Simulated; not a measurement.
# EuGe3Ir: parallel and opposed starts

Aim: find out whether EuGe3Ir carries moments, and which collinear order costs least.

Calculated with an electronic-structure code; PBEsol with U = 6 eV on Eu f; plane-wave spin-polarised DFT, collinear, default PAW files, self-consistent single point.

### 1. The starting structure

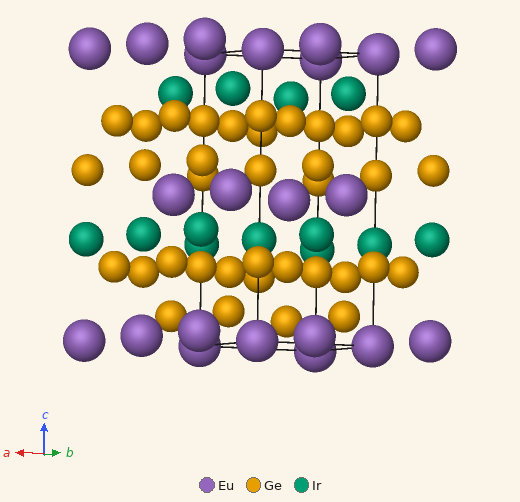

Start, viewed from a free direction; europium purple, germanium orange, iridium teal. 2×2×1 cells are drawn. This picture shows the conventional cell, with its axes. Some periodic images of atoms are drawn too.

Coordinates:

```cif
data_structure
_symmetry_space_group_name_H-M 'P 1'
_symmetry_Int_Tables_number 1
_cell_length_a 5.9732
_cell_length_b 5.9732
_cell_length_c 5.9732
_cell_angle_alpha 136.030
_cell_angle_beta 136.030
_cell_angle_gamma 63.934
_cell_volume 101.36
loop_
_atom_site_label
_atom_site_type_symbol
_atom_site_fract_x
_atom_site_fract_y
_atom_site_fract_z
_atom_site_occupancy
Eu1 Eu 0.00035 0.00035 0.00000 1
Ge2 Ge 0.24508 0.74508 0.50000 1
Ge3 Ge 0.74508 0.24508 0.50000 1
Ge4 Ge 0.58438 0.58438 0.00000 1
Ir5 Ir 0.34772 0.34772 0.00000 1
```

### 2. Start 1: ferro +

A self-consistent run from these starting moments shows which magnetic state they lead to.

All moments start parallel, the simplest order.

The input, input.yaml:

```yaml
crystal:
  lattice:
    - [-2.236154, 2.236154, 5.067373]
    - [2.236154, -2.236154, 5.067373]
    - [2.236154, 2.236154, -5.067373]
  atoms:
    - { symbol: Eu, position: [0.000351, 0.000351, 0.0], spin: 7.0 }
    - { symbol: Ge, position: [0.245076, 0.745076, 0.5] }
    - { symbol: Ge, position: [0.745076, 0.245076, 0.5] }
    - { symbol: Ge, position: [0.584381, 0.584381, 0.0] }
    - { symbol: Ir, position: [0.347716, 0.347716, 0.0] }
magnetization:
  spin_polarized: true
kpoints:
  mp_grid: { grid: [12, 12, 12] }
hamiltonian:
  xc: pbesol
  hubbard:
    sites: [{ species: Eu, l: f, u_eff: 6.0 }]
    projectors: ortho-atomic
scf:
  occupations: { method: fermi_dirac, width: 0.1 }
  lower_state_search: "off"
checkpoint:
  write: ground.run
  compress: false
  write_wavefunctions: false
  write_every: 100000
```

Started as:

```
> dft run input.yaml --threads 4 --pin off --max-ram 8192MiB --backend cpu --events-out ev --progress --plain --runs-dir out
```

Numbers of over 12 decimals in the logs are rounded to 6 here.

Log:

```text
Engine: dft, aarch64-unknown-linux-gnu
Pseudopotentials: kind: paw
Pseudopotential: Eu, paw, valence charge 17, recommended cutoff 420 eV (normal), Eu.paw
Pseudopotential: Ge, paw, valence charge 14, recommended cutoff 420 eV (normal), Ge.paw
Pseudopotential: Ir, paw, valence charge 17, recommended cutoff 420 eV (normal), Ir.paw
Functional definition: PBEsol
  exchange = pbesol_x
  correlation = pbesol_c
Crystal: 5 atoms, lattice volume = 101.355 Å³
Basis set: ecut = 420 eV, 1985 PW (Γ)
Bands: 50, of which v1, the nominal top of the filled ones, is band 38 counted from 1 (37 counted from 0)
Symmetry: 8 space group operations
Space group: I4mm (ITA 107), of the structure as read, at distance tolerance 4.7e-5 Å
Magnetic group: BNS 107.227 (UNI 887), of the structure as read, at distance tolerance 4.7e-5 Å
k-points: 163 of 1728 (time reversal used)
Non-local potential: Eu, projectors of the file, l = 0: 3, l = 1: 2, l = 2: 2, l = 3: 3
Non-local potential: Ge, projectors of the file, l = 0: 2, l = 1: 2, l = 2: 3, l = 3: 1
Non-local potential: Ir, projectors of the file, l = 0: 3, l = 1: 2, l = 2: 2, l = 3: 1
PAW form: soft (Blöchl's): semilocal exchange-correlation on the pseudo side does not see the compensation charge
PAW frozen core: Eu, regenerated for the run's functional, and the local potential with it (the file was generated under x = pbe(κ = 0.804, μ = 0.219515), c = pbe(β = 0.066725))
PAW frozen core: Ge, regenerated for the run's functional, and the local potential with it (the file was generated under x = pbe(κ = 0.804, μ = 0.219515), c = pbe(β = 0.066725))
PAW frozen core: Ir, regenerated for the run's functional, and the local potential with it (the file was generated under x = pbe(κ = 0.804, μ = 0.219515), c = pbe(β = 0.066725))
PAW one-centre angular grid: Eu, 590 points (default); XC on 64 Gauss nodes
PAW one-centre angular grid: Ge, 590 points (default); XC on 64 Gauss nodes
PAW one-centre angular grid: Ir, 590 points (default); XC on 64 Gauss nodes
Initial density: superposition of atomic densities (chi_scale 0.1, normalization cell)
Starting moments: Σ|m| = 7 μB on 1 of 5 sites
Initial wavefunctions: pseudopotential atomic-orbital guess
Functional: x = pbesol(κ = 0.804, μ = 0.123457), c = pbesol(β = 0.046)
SCF iter   1: F=—  HF=-33225.366486 eV  |F-HF|=—  |Δ(HF+E_count)|=         —  Δρ=2.05e-1 (↑2.05e-1 ↓1.55e-1)  dr2=4.69e0  dr2_m=2.97e1  M=7.239 μB ∫|m|=7.438 μB  β_m=1.00  ethr=3.10e-3  ⟨swp⟩=6.1  Hψ=54016  notcnv=0  defer=1
preconditioner: auto → Kerker (q_TF=auto, 2.600 Å⁻¹)  [metal: Δε(μ)=0.010 eV  Ē_g=18.118 eV  σ=0.100 eV  W_gap=0.03  n_scr=32 (ndim 8)  ℏωp=30.0 eV  f_vac=0.000  D(μ)=1.70/eV (n_scr^D=10)]
spin=Collinear: Kerker preconditioning applied to the charge; magnetization (m = ρ↑ − ρ↓) channel mixes plain (no charge-response kernel on spin).
SCF iter   2: F=—  HF=-33218.586765 eV  |F-HF|=—  |Δ(HF+E_count)|=    6.78e0  Δρ=3.85e-2 (↑3.85e-2 ↓1.80e-2)  dr2=1.57e0  dr2_m=5.56e-1  M=7.058 μB ∫|m|=7.266 μB  β_m=1.00  ethr=3.10e-3  ⟨swp⟩=3.0  Hψ=39367  notcnv=0  defer=1358
SCF iter   3: F=—  HF=-33220.812132 eV  |F-HF|=—  |Δ(HF+E_count)|=    2.23e0  Δρ=8.44e-3 (↑8.44e-3 ↓7.11e-3)  dr2=2.59e-1  dr2_m=4.86e-3  M=6.994 μB ∫|m|=7.191 μB  β_m=1.00  ethr=2.06e-3  ⟨swp⟩=3.4  Hψ=24367  notcnv=0  defer=1401
SCF iter   4: F=—  HF=-33223.866753 eV  |F-HF|=—  |Δ(HF+E_count)|=    3.05e0  Δρ=3.75e-3 (↑3.75e-3 ↓3.68e-3)  dr2=3.12e-2  dr2_m=7.08e-3  M=6.982 μB ∫|m|=7.164 μB  β_m=0.30  ethr=3.41e-4  ⟨swp⟩=2.6  Hψ=32739  notcnv=0  defer=1241
SCF iter   5: F=—  HF=-33225.422849 eV  |F-HF|=—  |Δ(HF+E_count)|=    1.56e0  Δρ=4.20e-3 (↑2.23e-3 ↓4.20e-3)  dr2=1.08e-2  dr2_m=7.96e-3  M=6.984 μB ∫|m|=7.157 μB  β_m=0.30  ethr=4.11e-5  ⟨swp⟩=2.2  Hψ=29125  notcnv=0  defer=1232
Mixer restart at iter 5: flushing history
spin-set hold released at iteration 5 (site moments contracting): the magnetisation degrees of freedom join the quasi-Newton model from the next iteration; the mixer history was flushed
SCF iter   6: F=—  HF=-33226.062534 eV  |F-HF|=—  |Δ(HF+E_count)|=   6.40e-1  Δρ=4.15e-3 (↑2.77e-3 ↓4.15e-3)  dr2=5.43e-3  dr2_m=1.03e-2  M=6.980 μB ∫|m|=7.149 μB  β_m=0.62  ethr=1.42e-5  ⟨swp⟩=2.3  Hψ=29455  notcnv=0  defer=1232
SCF iter   7: F=—  HF=-33226.711189 eV  |F-HF|=—  |Δ(HF+E_count)|=   6.49e-1  Δρ=1.50e-3 (↑1.50e-3 ↓1.31e-3)  dr2=6.46e-4  dr2_m=1.74e-3  M=6.977 μB ∫|m|=7.139 μB  β_m=0.75  ethr=7.15e-6  ⟨swp⟩=3.2  Hψ=38288  notcnv=0  defer=1234
SCF iter   8: F=—  HF=-33226.713791 eV  |F-HF|=—  |Δ(HF+E_count)|=   2.60e-3  Δρ=1.04e-3 (↑1.04e-3 ↓3.15e-4)  dr2=7.93e-4  dr2_m=3.56e-4  M=6.975 μB ∫|m|=7.137 μB  β_m=0.77  ethr=8.50e-7  ⟨swp⟩=2.1  Hψ=26448  notcnv=0  defer=1234
SCF iter   9: F=—  HF=-33226.713700 eV  |F-HF|=—  |Δ(HF+E_count)|=   9.07e-5  Δρ=3.93e-4 (↑3.93e-4 ↓1.15e-4)  dr2=1.86e-4  dr2_m=2.98e-5  M=6.979 μB ∫|m|=7.142 μB  β_m=0.63  ethr=8.50e-7  ⟨swp⟩=2.0  Hψ=28158  notcnv=0  defer=1233
SCF iter  10: F=—  HF=-33226.713620 eV  |F-HF|=—  |Δ(HF+E_count)|=   8.03e-5  Δρ=1.11e-4 (↑1.11e-4 ↓7.35e-5)  dr2=4.63e-5  dr2_m=1.72e-6  M=6.978 μB ∫|m|=7.141 μB  β_m=0.73  ethr=2.45e-7  ⟨swp⟩=2.0  Hψ=23055  notcnv=0  defer=1233
SCF iter  11: F=—  HF=-33226.713614 eV  |F-HF|=—  |Δ(HF+E_count)|=   6.16e-6  Δρ=6.42e-5 (↑6.42e-5 ↓3.92e-5)  dr2=1.24e-5  dr2_m=6.31e-7  M=6.978 μB ∫|m|=7.141 μB  β_m=0.87  ethr=6.10e-8  ⟨swp⟩=2.8  Hψ=28531  notcnv=0  defer=1233
SCF iter  12: F=—  HF=-33226.713612 eV  |F-HF|=—  |Δ(HF+E_count)|=   1.60e-6  Δρ=1.11e-5 (↑1.11e-5 ↓9.95e-6)  dr2=5.41e-7  dr2_m=4.07e-8  M=6.978 μB ∫|m|=7.141 μB  β_m=0.88  ethr=1.63e-8  ⟨swp⟩=2.1  Hψ=21538  notcnv=0  defer=1233
SCF iter  13: F=-33226.713612 eV  HF=-33226.713612 eV  |F-HF|=9.71e-9  |Δ(HF+E_count)|=   7.37e-8  Δρ=4.85e-6 (↑4.85e-6 ↓2.96e-6)  dr2=4.90e-8  dr2_m=3.35e-9  M=6.978 μB ∫|m|=7.141 μB  ethr=1.32e-10  ⟨swp⟩=11.3  Hψ=72094  notcnv=0
SCF 1 converged in 13 iterations: F = -33226.713612 eV  dr2 = 4.90e-8
  greatest PAW one-centre occupation: 1.000 electrons in one spin orbital (limit 2), on the Ir atom at site 4 (counted from 0), in its partial waves of l = 0
SCF converged after 13 iterations
Magnetization: 6.9776 μB (41.4888 up, 34.5112 down)
Absolute magnetization: 7.1401 μB (∫|ρ↑−ρ↓|, with the PAW one-centre terms)
Spin contamination: 0.1001 ħ² per cell (⟨S²⟩ above its minimum at these occupations)
Per-site moments (μB) at R_I (Å): [(6.903699, 1.350963), (-0.00983845, 1.017334), (-0.00983845, 1.017334), (-0.00715248, 0.989398), (-0.029149, 0.989398)]
Free energy (F): -33226.713612 eV
Harris-Foulkes:  -33226.713612 eV  (|F-HF|=9.71e-9)
Internal energy: -33226.657288 eV  (E = F + TS)
E sigma→0 (E₀):  -33226.685450 eV
Entropy (-TS):   -0.056324 eV (-11.265 meV/atom)
Fermi energy:    13.078783 eV
--- Per-component energies (eV) ---
  E_band       = -505.582613
  E_kinetic    = 1309.190241
  E_local      = -10030.741415  (includes V_loc(G=0)·N_el)
  E_nonlocal   = 1816.683276
  E_hartree    = 4257.516279
  E_xc         = -667.892713
  E_vxc        = -696.993887  (∫ρ·V_xc dr)
  E_hubbard    = 0.241126  (on-site DFT+U / exact-exchange correction)
  E_vhub       = -20.337124  (the Hubbard potential's part of the band-sum identity)
  E_paw        = -21314.699262  (= ΣΔE_a)
  E_vpaw       = -1398.427153  (= ΣTr[D̂ρ^β])
  E_aug_tail   = 0.001052  (compensation charges beyond the density's cutoff)
  E_ewald      = -8600.561797
  E_core_change = 3.605925  (= ΣΔE_core)
  E_smearing   = -0.056324  (= −TS)
  E_closure    = -0.000000  (closes the sum)
  Σ components = -33226.713612   (vs F -33226.713612, Δ=0.00e0)
Occupation matrices written to <dir>
```

Elapsed: 72 s, on 4 threads of Arm Neoverse V2, shared host; peak memory 1.5 GiB.

Site moment by atom:

| atom | site moment (μB) |
| --- | --- |
| Eu1 | 6.90 |
| Ge2 | -0.01 |
| Ge3 | -0.01 |
| Ge4 | -0.01 |
| Ir5 | -0.03 |

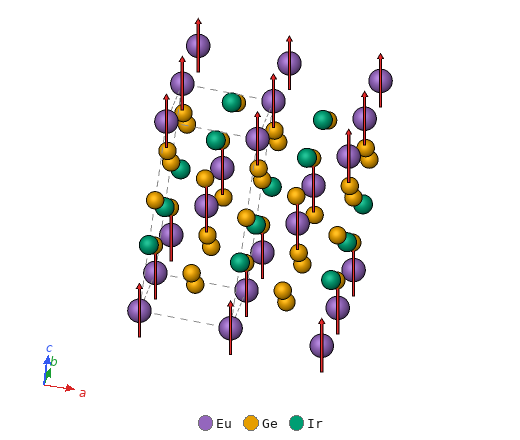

Site moment as arrows, the longest 6.90 μB. Up and down stand for the sign. Arrows give size and sign along the axis of quantisation, drawn up and down the page. 2×2×1 conventional cells are drawn. Some periodic images of atoms are drawn too.

The run ends ferromagnetic, with moments up to 6.90 μB.

### 3. Start 2: antiferro q=(0,0,1/2) +−

Wavevectors q are in fractions of the reciprocal vectors of the first cell as typed.

Now an order with opposed moments, at the same cutoff and smearing.

This order needs a doubled cell of 10 atoms.

input.yaml, the sections that differ from step 2:

```yaml
crystal:
  lattice:
    - [-2.236154, 2.236154, 5.067373]
    - [2.236154, -2.236154, 5.067373]
    - [4.472308, 4.472308, -10.134746]
  atoms:
    - { symbol: Eu, position: [0.000351, 0.000351, 0.0], spin: 7.0 }
    - { symbol: Eu, position: [0.000351, 0.000351, 0.5], spin: -7.0 }
    - { symbol: Ge, position: [0.245076, 0.745076, 0.25] }
    - { symbol: Ge, position: [0.245076, 0.745076, 0.75] }
    - { symbol: Ge, position: [0.745076, 0.245076, 0.25] }
    - { symbol: Ge, position: [0.745076, 0.245076, 0.75] }
    - { symbol: Ge, position: [0.584381, 0.584381, 0.0] }
    - { symbol: Ge, position: [0.584381, 0.584381, 0.5] }
    - { symbol: Ir, position: [0.347716, 0.347716, 0.0] }
    - { symbol: Ir, position: [0.347716, 0.347716, 0.5] }
kpoints:
  mp_grid: { grid: [12, 12, 6] }
output:
  write_density: true
  write_potential: true
  elf: true
  volumetric_format: npy
# magnetization, hamiltonian, scf, checkpoint: as in step 2
```

Log:

```text
[...]
Crystal: 10 atoms, lattice volume = 202.711 Å³
Basis set: ecut = 420 eV, 3943 PW (Γ)
Bands: 100, of which v1, the nominal top of the filled ones, is band 76 counted from 1 (75 counted from 0)
Symmetry: 4 space group operations
[...]
k-points: 154 of 864 (time reversal used)
[...]
Starting moments: Σ|m| = 14 μB on 2 of 10 sites
Starting magnetic order: antiferromagnet; a translation exchanges its spin sublattices: spin-degenerate at every k-point
[...]
SCF iter   1: F=—  HF=-66450.821232 eV  |F-HF|=—  |Δ(HF+E_count)|=         —  Δρ=1.81e-1 (↑1.81e-1 ↓1.81e-1)  dr2=9.39e0  dr2_m=5.94e1  M=0.000 μB ∫|m|=14.842 μB  β_m=1.00  ethr=3.10e-3  ⟨swp⟩=5.4  Hψ=50131  notcnv=0  defer=644
[...]
SCF iter  16: F=-66453.430572 eV  HF=-66453.430572 eV  |F-HF|=8.34e-9  |Δ(HF+E_count)|=   9.72e-8  Δρ=6.94e-7 (↑6.94e-7 ↓6.94e-7)  dr2=4.02e-9  dr2_m=8.32e-11  M=0.000 μB ∫|m|=14.258 μB  ethr=1.54e-11  ⟨swp⟩=2.0  Hψ=49171  notcnv=0
SCF 1 converged in 16 iterations: F = -66453.430572 eV  dr2 = 4.02e-9
[...]
SCF converged after 16 iterations
an eigenvalue changed by more than its tolerance at an iteration that met the thresholds in force, so the SCF went on 2 times, its first undamped step at iteration 14: the last check found none over its tolerance
Magnetization: 0.0000 μB (76.0000 up, 76.0000 down)
Absolute magnetization: 14.2611 μB (∫|ρ↑−ρ↓|, with the PAW one-centre terms)
[...]
Per-site moments (μB) at R_I (Å): [(6.909834, 1.350963), (-6.909834, 1.350963), (-2.973791796220704e-16, 1.017334), (2.961290325560676e-16, 1.017334), (2.2919447680178993e-16, 1.017334), (-5.186480092029628e-16, 1.017334), (0.00162782, 0.989398), (-0.00162782, 0.989398), (-0.00867985, 0.989398), (0.00867985, 0.989398)]
Free energy (F): -66453.430572 eV
[...]
Internal energy: -66453.317852 eV  (E = F + TS)
E sigma→0 (E₀):  -66453.374212 eV
Entropy (-TS):   -0.112720 eV (-11.272 meV/atom)
Fermi energy:    13.079925 eV
[...]
--- Band table (eV; the first three rows and the last of 308) ---
  k-point 0 ↑: bands = [... 72 lower, 11.6871, 11.9034, 12.1052, 12.1076, 13.7373, 13.7385, 14.6423, 15.1242, ... 20 higher]
  k-point 1 ↑: bands = [... 72 lower, 11.6873, 11.9807, 12.1962, 12.2903, 13.0369, 13.4049, 14.9577, 15.5547, ... 20 higher]
  k-point 2 ↑: bands = [... 72 lower, 11.6819, 12.1058, 12.2250, 12.2746, 12.5171, 13.2127, 15.3786, 15.4351, ... 20 higher]
  k-point 153 ↓: bands = [... 72 lower, 12.5657, 12.6924, 12.8996, 13.4516, 13.5764, 14.1109, 14.1249, 15.0061, ... 20 higher]
Occupation matrices written to <dir>
```

Elapsed: 3.6 min, on 4 threads; peak memory 4.2 GiB.

Site moment by atom:

| atom | site moment (μB) |
| --- | --- |
| Eu1 | 6.91 |
| Eu2 | -6.91 |
| Ge3 | 0.00 |
| Ge4 | 0.00 |
| Ge5 | 0.00 |
| Ge6 | 0.00 |
| Ge7 | 0.00 |
| Ge8 | 0.00 |
| Ir9 | -0.01 |
| Ir10 | 0.01 |

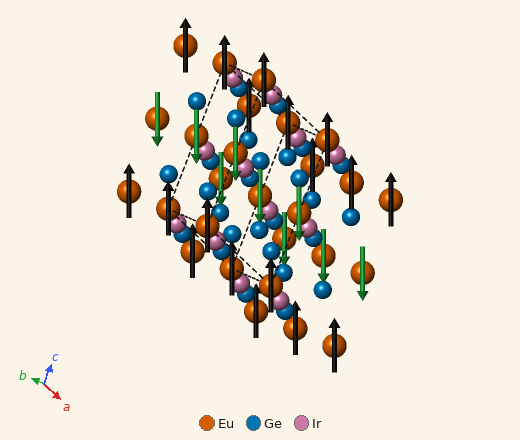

Site moment as arrows, the longest 6.91 μB. Up and down stand for the sign. Arrows give size and sign along the axis of quantisation, drawn up and down the page. The two directions have two colours. 2×2×1 cells are drawn. Some periodic images of atoms are drawn too.

The run ends antiferromagnetic, with moments up to 6.91 μB, 0.335 meV an atom below the first run in free energy.

[end of part 1 of 2]

[Logs and program files are shortened in this print: banners, set-up blocks, solver, clock and traceback lines can be left out without a mark of their own.]

[Logs are printed without paths, hosts, clocks, repeated set-up lines and the standing remarks that a program may print on its own settings, such as how far it seeks lower states.]

[Hosts, paths, dates, database ids (printed as entryN), source tags and the programs' standing remarks are cut or masked in the printed files.]

[Where a cell is said to come from a database of computed structures, the database is the Materials Project.]
